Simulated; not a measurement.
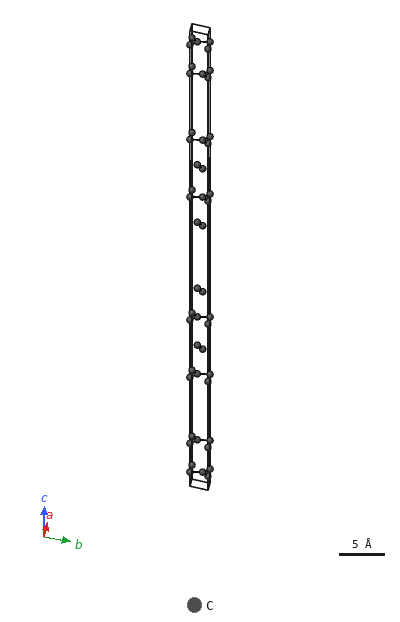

**Figure 1.** The structure as given in the input (ball-and-stick view of the cell 3 times as large as that of the calculation, set on its symmetry axes, seen at an oblique angle). An atom can appear more than once, as a periodic image. Near neighbours in the periodic cell (some may lie outside the picture): C has 3 C at 1.42 Å.

Single-point calculation of C (part 1 of 3)

The run: single-point calculation of C (R-3m, 8 atoms in the cell). Method and program: DFT r2SCAN, scalar-relativistic, plane waves, PAW, spin-polarised.

The structure derives from an entry of the Crystallography Open Database.

## The program's output
```
basis.fft_grid_basis auto: the FFT boxes are laid along the combinations [[1, 0, -1], [0, 1, -1], [0, 0, 1]] of the cell's own vectors, 2.460, 2.460 and 17.890 Å long. The dense box has 18×18×135 points. Along the cell's own vectors, as sized, it would have 135×135×135, 56.25 times as many. Of the 12 symmetry operations that the crystal satisfies within crystal.symmetry.tolerance (time reversal apart; of a slab, those that keep its plane) the dense box along the cell's own vectors carries 12, and the one as laid loses 8 of those. basis.fft_grid_basis: typed keeps the cell's own vectors: state it where this run's energies or levels are differenced outside the engine with another run's, or held beside a run that keeps those vectors.
Engine: dft, aarch64-unknown-linux-gnu
Pseudopotentials: kind: paw
Pseudopotential: C, paw, valence charge 4, recommended cutoff 500 eV (meta_gga), C.paw
Functional definition: r2SCAN
  parameter k0 = 0.174
  parameter k1 = 0.065
  parameter a1 = 4.9479
  exchange = r2scan_x(k0 = k0, k1 = k1, a1 = a1)
  correlation = r2scan_c
Crystal: 8 atoms, lattice volume = 93.462 Å³
Basis set: ecut = 500 eV, 2417 PW (Γ), FFT grids on a1−a3, a2−a3, a3, exchange–correlation on 72×72×540 points (64 copies of the dense FFT grid, shifted against one another)
Bands: 28, of which v1, the nominal top of the filled ones, is band 16 counted from 1 (15 counted from 0)
Symmetry: 12 space group operations
Space group: R-3m (ITA 166), of the structure as read, at distance tolerance 4.5e-5 Å
Magnetic group: BNS 166.97 (UNI 1327), of the structure as read, at distance tolerance 4.5e-5 Å
k-points: 189 of 1728
Non-local potential: C, projectors of the file, l = 0: 2, l = 1: 2, l = 2: 1
PAW form: soft (Blöchl's): semilocal exchange-correlation on the pseudo side does not see the compensation charge
PAW frozen core: C, regenerated for the run's functional (the file was generated under x = pbe(κ = 0.804, μ = 0.2195149727645171), c = pbe(β = 0.06672455060314922))
PAW one-centre angular grid: C, 302 points (default); XC on 239 of its mesh's 2573 points in the sphere
Initial density: superposition of atomic densities (chi_scale 0.1, normalization cell)
Starting moments: Σ|m| = 8 μB on 8 of 8 sites
Initial wavefunctions: pseudopotential atomic-orbital guess
Functional: x = r2scan, c = r2scan; τ floored in thin density (d = 2e-4 eV/Å³)
```
